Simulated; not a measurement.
# Single-point calculation of Sc

- system: Sc (P-1, 1 atom in the cell)
- method: DFT, LDA, PAW with the program's default frozen-core files, scalar-relativistic, spin-polarised

The structure derives from a Materials Project entry. It belongs to a series of runs on one base structure; here: total moment held at 0 μB, PAW files.

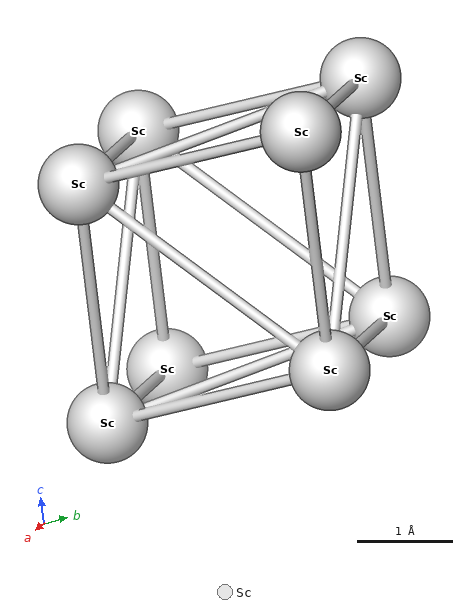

**Figure 1.** The structure (ball-and-stick view of the cell of the calculation, seen slightly off an axis). Near neighbours in the crystal (not all of them lie inside the picture): Sc has 12 Sc at 3.20 to 3.31 Å.

### Key numbers

| quantity | value |
| --- | --- |
| outcome | converged |
| space group (tolerance 0.01 Å) | P-1 (2) |
| electrons treated | 11 |
| free energy | −2088.9605 eV |
| Fermi energy | 9.179 eV |
| net moment of the cell | 0.00 μB |
| integrated absolute moment | 0.00 μB |
| pressure | −4.15 GPa |
| largest force (length of the vector) | under 0.001 eV/Å |
| hardware | 1 thread of Arm Neoverse V1, 24 GiB of memory available, shared host |
| wall time | 20 s |
| peak memory | 0.73 GiB |

### Notes

The program warns: the SCF threshold is looser than advised for the printed stress.

### The input
```yaml
crystal:
  lattice:
    - [3.2019616822, 0.0, 0.0]
    - [1.5021078373, 2.8441406042, 0.0]
    - [1.5489936237, 0.926446803, 2.6741812389]
  atoms:
    - { symbol: Sc, position: [0.0, 0.0, 0.0] }
magnetization:
  spin_polarized: true
  initial_magnetization: 0.0
  spin_locking: { lock_magnetization: hard }
kpoints:
  mp_grid: { grid: [14, 14, 14] }
scf:
  occupations: { method: fermi_dirac, width: 0.08 }
  lower_state_search: "off"
hamiltonian:
  xc: lda
  pseudopotentials: { kind: paw }
output:
  forces: true
  stress: true
  eigenvalues: true
```

Launch command:
```bash
dft run input.yaml --threads 1 --pin off --max-ram 3072MiB --backend cpu --events-out ev --progress --plain --runs-dir out
```

### Output
```
Warning: output.stress: scf.convergence.dr2_threshold = 1e-7 eV (the SCF's general default) is looser than the 1e-10 eV advised for a printed stress (1e-10 eV for each atom of the cell: 1). What an SCF threshold leaves in a stress goes as its square root, and in the free energy as the threshold itself, and one threshold admits the most on a small cell: of the crystals measured, under no hybrid functional and no lock of the moments, on runs that ended without the residual-converged pass, on stresses that held no estimate of that error, the worst erred by over 100 MPa in a component at 1e-7 eV an atom and by under 5 at 1e-10. Set scf.convergence.dr2_threshold to 1e-10 eV or tighter. The threshold is an SCF's pass mark: one that does not reach it within its budget of iterations ends unconverged, or closes short of it on a stop that the run arms, and scf.convergence.dr2_threshold's page says what that costs each kind of run
Engine: dft, aarch64-unknown-linux-gnu
Pseudopotentials: kind: paw
Pseudopotential: Sc, paw, valence charge 11, recommended cutoff 420 eV (normal), Sc.paw
Functional definition: SPW92
  exchange = slater_x
  correlation = pw_c
Crystal: 1 atoms, lattice volume = 24.353 Å³
Basis set: ecut = 420 eV, 499 PW (Γ)
Bands: 10, of which v1, the nominal top of the filled ones, is band 6 counted from 1 (5 counted from 0)
Symmetry: 2 space group operations
Space group: P-1 (ITA 2), of the structure as read, at distance tolerance 2.9e-5 Å
k-points: 1376 of 2744
Non-local potential: Sc, projectors of the file, l = 0: 3, l = 1: 2, l = 2: 3, l = 3: 1
PAW form: soft (Blöchl's): semilocal exchange-correlation on the pseudo side does not see the compensation charge
PAW frozen core: Sc, regenerated for the run's functional, and the local potential with it (the file was generated under x = pbe(κ = 0.804, μ = 0.2195149727645171), c = pbe(β = 0.06672455060314922))
PAW one-centre angular grid: Sc, 590 points (default); XC on 64 Gauss nodes
Initial density: superposition of atomic densities (chi_scale 0.1, normalization cell)
Initial wavefunctions: pseudopotential atomic-orbital guess
Functional: x = slater, c = lda
iter 1 solved again at ethr=1.30e-3 eV; its pass at ethr=3.10e-3 eV (dr2=1.43e-1 eV) is discarded
SCF iter   1: F=—  HF=-2089.011845 eV  |F-HF|=—  |Δ(HF+E_count)|=         —  Δρ=1.04e-2 (↑1.04e-2 ↓1.04e-2)  dr2=1.45e-1  dr2_m=0.00e0  M=0.000 μB ∫|m|=0.000 μB  β_m=0.30  ethr=1.30e-3  ⟨swp⟩=1.0  Hψ=93649  notcnv=0
preconditioner: auto → none  [metal: Δε(μ)=0.001 eV  Ē_g=4.106 eV  σ=0.080 eV  W_gap=0.00  n_scr=6 (ndim 8)  ℏωp=13.0 eV  f_vac=0.000  D(μ)=1.86/eV (n_scr^D=14)  sad-step TF]
SCF iter   2: F=—  HF=-2088.981359 eV  |F-HF|=—  |Δ(HF+E_count)|=   3.05e-2  Δρ=6.72e-3 (↑6.72e-3 ↓6.72e-3)  dr2=6.44e-2  dr2_m=0.00e0  M=0.000 μB ∫|m|=0.000 μB  β_m=0.56  ethr=1.30e-3  ⟨swp⟩=2.1  Hψ=19152  notcnv=0
SCF iter   3: F=—  HF=-2088.960271 eV  |F-HF|=—  |Δ(HF+E_count)|=   2.11e-2  Δρ=1.13e-3 (↑1.13e-3 ↓1.13e-3)  dr2=6.92e-4  dr2_m=0.00e0  M=0.000 μB ∫|m|=0.000 μB  β_m=0.73  ethr=5.85e-4  ⟨swp⟩=3.0  Hψ=26961  notcnv=0
SCF iter   4: F=—  HF=-2088.960510 eV  |F-HF|=—  |Δ(HF+E_count)|=   2.40e-4  Δρ=6.76e-5 (↑6.76e-5 ↓6.76e-5)  dr2=2.49e-6  dr2_m=0.00e0  M=0.000 μB ∫|m|=0.000 μB  β_m=0.84  ethr=6.29e-6  ⟨swp⟩=2.2  Hψ=26427  notcnv=0
SCF iter   5: F=—  HF=-2088.960516 eV  |F-HF|=—  |Δ(HF+E_count)|=   6.05e-6  Δρ=2.77e-5 (↑2.77e-5 ↓2.77e-5)  dr2=7.68e-7  dr2_m=0.00e0  M=0.000 μB ∫|m|=0.000 μB  β_m=0.89  ethr=9.09e-10  ⟨swp⟩=5.0  Hψ=65289  notcnv=0
SCF iter   6: F=-2088.960516 eV  HF=-2088.960516 eV  |F-HF|=1.15e-9  |Δ(HF+E_count)|=   1.55e-7  Δρ=2.13e-6 (↑2.13e-6 ↓2.13e-6)  dr2=3.43e-9  dr2_m=0.00e0  M=0.000 μB ∫|m|=0.000 μB  ethr=9.09e-10  ⟨swp⟩=1.3  Hψ=42979  notcnv=0
SCF 1 converged in 6 iterations: F = -2088.960516 eV  dr2 = 3.43e-9
  greatest PAW one-centre occupation: 0.998 electrons in one spin orbital (limit 2), on the Sc atom at site 0 (counted from 0), in its partial waves of l = 0
SCF converged after 6 iterations
Stability checked in part: among states of this total moment the steps that led to this state did not find it unstable. No probe was made; neither looks for a lower state of another moment (fixed_total_moment; see scf.lower_state_search)
Magnetization: 0.0000 μB (5.5000 up, 5.5000 down)
Absolute magnetization: 0.0000 μB (∫|ρ↑−ρ↓|)
Spin contamination: 0.0000 ħ² per cell (⟨S²⟩ above its minimum at these occupations)
Per-site moments (μB) at R_I (Å): [(0.0, 1.3208091939075)]
Free energy (F): -2088.960516 eV
Harris-Foulkes:  -2088.960516 eV  (|F-HF|=1.15e-9)
Internal energy: -2088.920943 eV  (E = F + TS)
E sigma→0 (E₀):  -2088.940730 eV
Entropy (-TS):   -0.039573 eV (-39.573 meV/atom)
Fermi energy:    9.178949 (↑ 9.178949, ↓ 9.178949) eV
--- Per-component energies (eV) ---
  E_band       = -167.234107
  E_kinetic    = 260.174083
  E_local      = -842.497776  (includes V_loc(G=0)·N_el)
  E_nonlocal   = 87.166972
  E_hartree    = 286.551607
  E_xc         = -102.651418
  E_vxc        = -127.937734  (∫ρ·V_xc dr)
  E_paw        = -910.048876  (= ΣΔE_a)
  E_vpaw       = -117.241327  (= ΣTr[D̂ρ^β])
  E_aug_tail   = 0.000011  (compensation charges beyond the density's cutoff)
  E_ewald      = -867.920468
  E_core_change = 0.304923  (= ΣΔE_core)
  E_smearing   = -0.039573  (= −TS)
  E_closure    = 0.000000  (closes the sum)
  Σ components = -2088.960516   (vs F -2088.960516, Δ=0.00e0)
--- Forces (eV/Å), atoms counted from 1 ---
  atom   1  Sc     0.00000000     0.00000000     0.00000000
  max |Σ_I F_I| component: 0.00e0 eV/Å
--- Stress (GPa, compression-positive) ---
       -3.214536       0.979197       0.442547
        0.979197      -4.628742       0.382033
        0.442547       0.382033      -4.591808
  P = ⅓ Tr σ = -4.1450 GPa (-41.450 kbar)
--- Band table (eV; the first three rows and the last of 2752) ---
  k-point 0 ↑: bands = ["-39.7222", "-18.4077", "-18.4047", "-18.3865", "4.0176", "10.5627", "10.6440", "10.9387", "12.0697", "12.1779"]
  k-point 1 ↑: bands = ["-39.7191", "-18.4255", "-18.4092", "-18.3907", "4.1465", "10.5540", "10.6080", "10.9825", "12.0404", "12.1457"]
  k-point 2 ↑: bands = ["-39.7104", "-18.4840", "-18.4162", "-18.3993", "4.5218", "10.3224", "10.6906", "11.0965", "11.9963", "12.0895"]
  k-point 1375 ↓: bands = ["-39.6463", "-18.8480", "-18.4791", "-18.4695", "7.4620", "9.7695", "10.4731", "10.6080", "13.0673", "13.1108"]
```
